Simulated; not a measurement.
# Sensitivity of the G0W0 gap of Bi2Te2Se (R-3m)

A base run on Bi2Te2Se (R-3m), then changed inputs.

Method: G0W0 on r2SCAN, plane waves, PAW.

## Step 1: The starting structure

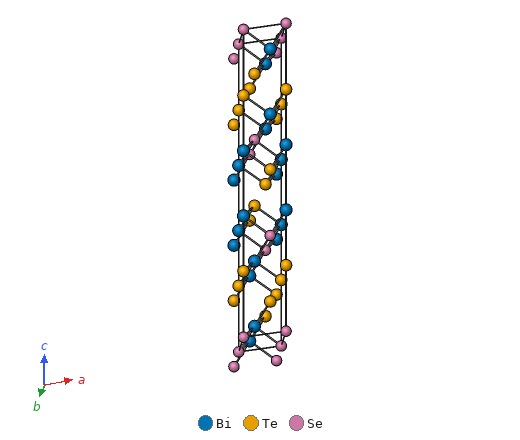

The cell as given, from a free direction (bismuth blue, tellurium orange, selenium pink). 1×2×1 cells are drawn. This picture shows the conventional cell, with its axes. Bonds to atoms that aren't drawn are left out. Some periodic images of atoms are drawn too.

Geometry: measured lattice cell, ions relaxed with r2SCAN; the structure entry is the Materials Project's. The runs that relaxed it are not among those shown. Spin-orbit coupling is left out unless a step names it. The default PAW set here is soft_2. Its files were made with PBE.

## Step 2: The base run: 4×4×4 mesh, 443 empty bands, screening to 114 eV

G0W0 replaces the xc potential by the self-energy, built once from these orbitals. Only a window of levels is corrected, while the sums run over the empty bands that the input names.

input.yaml reads:

```yaml
crystal:
  lattice:
    - [2.15335, 1.243237, 9.998467]
    - [-2.15335, 1.243237, 9.998467]
    - [0.0, -2.486474, 9.998467]
  atoms:
    - { symbol: Bi, position: [0.6058320132, 0.6058320132, 0.6058320132] }
    - { symbol: Bi, position: [0.3941679868, 0.3941679868, 0.3941679868] }
    - { symbol: Te, position: [0.2144078156, 0.2144078156, 0.2144078156] }
    - { symbol: Te, position: [0.7855921844, 0.7855921844, 0.7855921844] }
    - { symbol: Se, position: [0.0, 0.0, 0.0] }
kpoints:
  mp_grid: { grid: [4, 4, 4] }
hamiltonian:
  xc: r2scan
scf:
  occupations: { method: fixed }
gw:
  n_empty_bands: 443
  ecut_chi: 114
  qp_bands: [v2, c2]
  qp_kpoints: band_edges
  screening: { model: contour_deformation }
```

The run is started by

```console
$ dft run input.yaml --threads 3 --pin off --max-ram 92160MiB --backend cuda --events-out ev --progress --plain --runs-dir out --devices 1 --max-vram 13GiB  # rebuilt from the run's record
```

Numbers of over 12 decimals in the logs are rounded to 6 here.

The program printed:

```text
GPUs: using 1 of 1 available (devices: 1).
Engine: dft, x86_64-unknown-linux-gnu
Pseudopotentials: kind: paw
Pseudopotential: Bi, paw, valence charge 15, recommended cutoff 500 eV (meta_gga), Bi.paw
Pseudopotential: Te, paw, valence charge 16, recommended cutoff 500 eV (meta_gga), Te.paw
Pseudopotential: Se, paw, valence charge 16, recommended cutoff 500 eV (meta_gga), Se.paw
Functional definition: r2SCAN
  parameter k0 = 0.174
  parameter k1 = 0.065
  parameter a1 = 4.9479
  exchange = r2scan_x(k0 = k0, k1 = k1, a1 = a1)
  correlation = r2scan_c
device memory: the entry about to start is reckoned to put 4.5 GiB on a device that reports 55.7 GiB free (of which the cap on the GPU budget leaves the run 13.0 GiB)
GPU FFT provider: cuFFT
GPU libraries: cuBLAS 13.8.2, cuFFT 12.4.0, cuSOLVER 12.3.4
Crystal: 5 atoms, lattice volume = 160.603 Å³
Basis set: ecut = 500 eV, 4087 PW (Γ), exchange–correlation on 320×320×320 points (64 copies of the dense FFT grid, shifted against one another)
Bands: 47, of which v1, the nominal top of the filled ones, is band 39 counted from 1 (38 counted from 0)
Symmetry: 12 space group operations
Space group: R-3m (ITA 166), of the structure as read, at distance tolerance 5.4e-5 Å
k-points: 13 of 64
Non-local potential: Bi, projectors of the file, l = 0: 2, l = 1: 2, l = 2: 2, l = 3: 2
Non-local potential: Te, projectors of the file, l = 0: 2, l = 1: 2, l = 2: 2, l = 3: 2
Non-local potential: Se, projectors of the file, l = 0: 2, l = 1: 2, l = 2: 3, l = 3: 1
PAW form: soft (Blöchl's): semilocal exchange-correlation on the pseudo side does not see the compensation charge
PAW frozen core: Bi, regenerated for the run's functional (the file was generated under x = pbe(κ = 0.804, μ = 0.219515), c = pbe(β = 0.066725))
PAW frozen core: Te, regenerated for the run's functional (the file was generated under x = pbe(κ = 0.804, μ = 0.219515), c = pbe(β = 0.066725))
PAW frozen core: Se, regenerated for the run's functional (the file was generated under x = pbe(κ = 0.804, μ = 0.219515), c = pbe(β = 0.066725))
PAW one-centre angular grid: Bi, 590 points (default); XC on 160 Gauss nodes
PAW one-centre angular grid: Te, 590 points (default); XC on 160 Gauss nodes
PAW one-centre angular grid: Se, 590 points (default); XC on 160 Gauss nodes
Initial density: superposition of atomic densities (neutral atoms: chi_scale 0, normalization atom), corrected by the library's trained network
Initial wavefunctions: pseudopotential atomic-orbital guess
GPU buffer pool allocated for 512000 grid points (all kernels)
GPU transforms: local potential: pruned to the plane-wave sphere, on 75×75×75; band sums: pruned to the plane-wave sphere, on 80×80×80
Functional: x = r2scan, c = r2scan; τ floored in thin density (d = 2e-4 eV/Å³)
[...]
E_nonlocal   = -90.313760
  E_hartree    = 3971.711327
  E_xc         = -611.791217
  E_vxc        = -643.427225  (∫ρ·V_xc dr)
  E_paw        = -32674.206444  (= ΣΔE_a)
  E_vpaw       = -1166.509282  (= ΣTr[D̂ρ^β])
  E_aug_tail   = -0.000834  (compensation charges beyond the density's cutoff)
  E_vtau       = 40.241579  (kinetic-family band-sum trace: ∫τ·v_τ [+ j·A + Jᵃ·Aᵃ] dr)
  E_ewald      = -7635.318872
  E_core_change = 0.556035  (= ΣΔE_core)
  E_smearing   = -0.000000  (= −TS)
  E_closure    = -0.000000  (closes the sum)
  Σ components = -44291.542996   (vs F -44291.542996, Δ=0.00e0)
--- Band table (eV; the first three rows and the last of 13) ---
  k-point 0: bands = [... 35 lower, 7.4552, 7.9951, 7.9951, 9.0562, 9.4080, 10.0919, 10.0919, 11.2292, ... 4 higher]
  k-point 1: bands = [... 35 lower, 7.0907, 7.8216, 7.9565, 8.4017, 10.2213, 10.9849, 11.1756, 11.7870, ... 4 higher]
  k-point 2: bands = [... 35 lower, 6.2115, 6.7667, 7.8397, 8.4107, 10.0003, 10.6982, 12.1469, 12.2841, ... 4 higher]
  k-point 12: bands = [... 35 lower, 7.6566, 7.7320, 7.7320, 8.4636, 9.9502, 10.4382, 10.4382, 11.0935, ... 4 higher]
--- G₀W₀: contour deformation, 8 samples at zero and on the imaginary axis and 1 off it, 64 q-points, 443 empty bands' worth ---
  eigenvalues of the whole cell's RPA ε∞ on this k-mesh (on a slab, of 1 + 4πα/V) = 24.4232, 24.4232, 32.2429; static W/v taken at q = 0 is 0.044861
  gw.qp_kpoints: band_edges: 6 of 13 stored k-points solved, in 1 pass; an edge of the gap read off the rows below is read off those points alone
    valence top: of the k-points left out ik 12 came nearest to being solved in a further pass, in band 39 (counted from 1, as in the quasiparticle table): it holds the edge there only if its correction is more favourable than any solved in that band by at least 0.581 eV; those differ by 0.029 eV
    conduction bottom: of the k-points left out ik 12 came nearest to being solved in a further pass, in band 40 (counted from 1, as in the quasiparticle table): it holds the edge there only if its correction is more favourable than any solved in that band by at least 0.542 eV; those differ by 0.086 eV
    ik  band        ε_KS         Σx   Σc(E_QP)       V_xc       Z   E_QP_lin       E_QP  E_QP is
     0    38      7.9951   -15.8505     1.2165   -14.4162  0.7525     7.7765     7.7773  root
     0    39      9.0562   -15.0736     0.1550   -14.7309  0.7693     8.8686     8.8685  root
     0    40      9.4080    -9.8323    -2.9011   -12.6326  0.7871     9.3073     9.3073  root
     0    41     10.0919    -9.9265    -3.0946   -13.0424  0.7748    10.1132    10.1132  root
     2    38      7.8397   -16.1005     1.3639   -14.5422  0.7493     7.6448     7.6453  root
     2    39      8.4107   -15.4337     0.6971   -14.5394  0.7633     8.2133     8.2135  root
     2    40     10.0003    -9.5354    -3.1306   -12.6007  0.7849     9.9350     9.9350  root
     2    41     10.6982    -9.8222    -3.2294   -13.0706  0.7730    10.7172    10.7172  root
[...]
8    38      7.9807   -16.0960     1.2954   -14.6114  0.7510     7.7912     7.7915  root
     8    39      8.7176   -15.6849     0.6062   -14.9031  0.7652     8.5418     8.5420  root
     8    40      9.9646    -9.8113    -3.1225   -12.8793  0.7829     9.9101     9.9101  root
     8    41     10.6731   -10.0594    -3.2584   -13.3516  0.7705    10.7069    10.7068  root
[key lines of the parts left out:]
SCF converged after 7 iterations
Free energy (F): -44291.542996 eV
Fermi energy:    9.056196 eV
```

Wall time 72 s (1 × NVIDIA H100 80GB HBM3 (shared by 6 runs) with 3 threads of AMD EPYC 7R13 (Zen 3), shared host); peak memory 3.4 GiB; 2.2 min of CPU time.

The column dr2 measures how far the density is from self-consistency, as an energy; F and HF (Harris–Foulkes) agree once it is small.

Numbers from this step:

| Property | Result |
| --- | --- |
| bands summed | 482 |
| RPA ε∞ on this mesh (eigenvalues) | 24.42, 24.42, 32.24 |
| plane waves in the screening matrix | 449 |
| q-points in the mesh | 64 |
| G0W0 gap on the mesh | 0.4387 eV |
| k of the valence top | 0, 0, 0 |
| k of the conduction bottom | 0, 0, 0 |
| starting gap on the mesh | 0.3518 eV |
| Z at the valence top | 0.7693 |
| Z at the conduction bottom | 0.7871 |
| least direct G0W0 gap on the computed points | 0.4387 eV |

The gap on the mesh goes from 0.35 eV to 0.44 eV, a correction of +0.09 eV. Between the two edge states, bare exchange in place of the xc potential would open the gap by 3.14 eV, and correlation takes back 3.06 eV.

## Step 3: Variant: low screening cutoff

input.yaml: that of step 2 with these lines changed.

```diff
@@ -18,4 +18,4 @@
 gw:
-  n_empty_bands: 443
-  ecut_chi: 114
+  n_empty_bands: 479
+  ecut_chi: 25
   qp_bands: [v2, c2]
```

The program printed:

```text
GPUs: using 1 of 1 available (devices: 1).
[...]
GPU FFT provider: cuFFT
GPU libraries: cuBLAS 13.8.2, cuFFT 12.4.0, cuSOLVER 12.3.4
Crystal: 5 atoms, lattice volume = 160.603 Å³
Basis set: ecut = 500 eV, 4087 PW (Γ), exchange–correlation on 320×320×320 points (64 copies of the dense FFT grid, shifted against one another)
Bands: 47, of which v1, the nominal top of the filled ones, is band 39 counted from 1 (38 counted from 0)
[... 1 set-up line as in the run before ...]
[...]
k-points: 13 of 64
[...]
GPU buffer pool allocated for 512000 grid points (all kernels)
[...]
SCF iter   1: F=—  HF=-44291.528452 eV  |F-HF|=—  |Δ(HF+E_count)|=         —  Δρ=3.79e-3  dr2=3.50e-2  dr2_τ=8.09e-3  ethr=1.77e-3  ⟨swp⟩=4.9  Hψ=2123  notcnv=0  defer=68
[...]
SCF iter   7: F=-44291.542996 eV  HF=-44291.542996 eV  |F-HF|=4.76e-8  |Δ(HF+E_count)|=   5.60e-7  Δρ=6.32e-6  dr2=9.20e-8  dr2_τ=4.22e-9  ethr=1.28e-10  ⟨swp⟩=10.4  Hψ=3267  notcnv=0
SCF 1 converged in 7 iterations: F = -44291.542996 eV  dr2 = 9.20e-8
[...]
NSCF: frozen V_eff on 13 k-points
[...]
G₀W₀ screening: q 1/13
[... further progress lines ...]
[...]
SCF converged after 7 iterations
Free energy (F): -44291.542996 eV
[...]
Internal energy: -44291.542996 eV  (E = F + TS)
E sigma→0 (E₀):  -44291.542996 eV
Fermi energy:    9.056196 eV
[...]
--- Band table (eV; the first three rows and the last of 13) ---
  k-point 0: bands = [... 35 lower, 7.4552, 7.9951, 7.9951, 9.0562, 9.4080, 10.0919, 10.0919, 11.2292, ... 4 higher]
  k-point 1: bands = [... 35 lower, 7.0907, 7.8216, 7.9565, 8.4017, 10.2213, 10.9849, 11.1756, 11.7870, ... 4 higher]
  k-point 2: bands = [... 35 lower, 6.2115, 6.7667, 7.8397, 8.4107, 10.0003, 10.6982, 12.1469, 12.2841, ... 4 higher]
  k-point 12: bands = [... 35 lower, 7.6566, 7.7320, 7.7320, 8.4636, 9.9502, 10.4382, 10.4382, 11.0935, ... 4 higher]
[...]
bands read: the sum over 518 bands ends inside a degenerate multiplet in 2 slots, whose members it reads at an even weight; the widest, k=7: bands 518 to 519 (counted from 1) at 1/2 each
[...]
`?` marks the rows in doubt; gw_qp.tsv's column doubts and the gw_qp event give each row's grounds
[...]
0    38      7.9951   -15.8505     1.7116   -14.4162  0.7662     8.2714     8.2725  root
     0    39      9.0562   -15.0736     0.6713   -14.7309  0.7834     9.3848     9.3849  root
     0    40      9.4080    -9.8323    -2.5994   -12.6326  0.7972     9.6088     9.6089  root
     0    41     10.0919    -9.9265    -2.7037   -13.0424  0.7859    10.4847    10.5041  root
     2    38      7.8397   -16.1005     1.8454   -14.5422  0.7633     8.1255     8.1267  root
     2    39      8.4107   -15.4337     1.1779   -14.5394  0.7772     8.6939     8.6943  root
     2    40     10.0003    -9.5354    -2.8106   -12.6007  0.7950    10.2551    10.2550  root
     2    41     10.6982    -9.8222    -2.8339   -13.0706  0.7840    11.0937    11.1127  root
[...]
4    40     10.8304    -9.9207    -2.8760   -13.1829  0.7817    11.1823    11.2166  root ?
[...]
6    41     10.8557    -9.2830    -3.1543   -12.7172  0.7669    11.1375    11.1357  root ?
[...]
7    40      9.7321   -10.4832    -2.4447   -13.2160  0.7851    10.0219    10.0202  root ?
[...]
8    38      7.9807   -16.0960     1.7887   -14.6114  0.7652     8.2837     8.2848  root
     8    39      8.7176   -15.6849     1.1178   -14.9031  0.7794     9.0531     9.0536  root
     8    40      9.9646    -9.8113    -2.7932   -12.8793  0.7933    10.2398    10.2394  root
     8    41     10.6731   -10.0594    -2.8548   -13.3516  0.7819    11.1017    11.1105  root
```

Run time: 64 s. Hardware: 1 × NVIDIA H100 80GB HBM3 (shared by 6 runs) with 3 threads; peak memory 3.3 GiB; 1.9 min of CPU time.

Against the base:

| setting | base | variant |
| --- | --- | --- |
| empty bands | 443 | 479 |
| screening cutoff (eV) | 114 | 25 |

| quantity | variant | base |
| --- | --- | --- |
| starting gap on the mesh | 0.352 | 0.352 |
| G0W0 gap on the mesh | 0.224 | 0.439 |
| least direct G0W0 gap on the computed points | 0.224 | 0.439 |
| Z at the valence top | 0.783 | 0.769 |
| Z at the conduction bottom | 0.797 | 0.787 |

## Step 4: Outcome

```json
{
  "base": "0.44 eV, 72 s",
  "low screening cutoff": "0.22 eV, 64 s"
}
```

What this shows: Low screening cutoff: the gap moves by −0.21 eV; such settings are too crude to quote. The variant differs from the base in empty bands and screening cutoff together, so the change can't be laid to one of them. All runs here use a coarse mesh and modest cutoffs; they test settings and are not final values. The RPA ε∞ on this mesh reaches over 25; with a narrow direct gap a coarse mesh can overstate it, and the correction is then too small. The many-body steps are scalar-relativistic: spin-orbit coupling is not in them.

[Paths, hosts, dates, memory and timing lines, banners, echoed tables and standing remarks are left out of the program output.]

[Logs are printed without paths, hosts, clocks, repeated set-up lines and the standing remarks that a program may print on its own settings, such as how far it seeks lower states.]

[Runs of the session that timed out or met a known fault of the program may be left out.]

[Cells called generated may have been cut or substituted from an entry of the Crystallography Open Database or the Materials Project.]

[Hosts, paths, dates, database ids (printed as entryN), source tags and the programs' standing remarks are cut or masked in the printed files.]
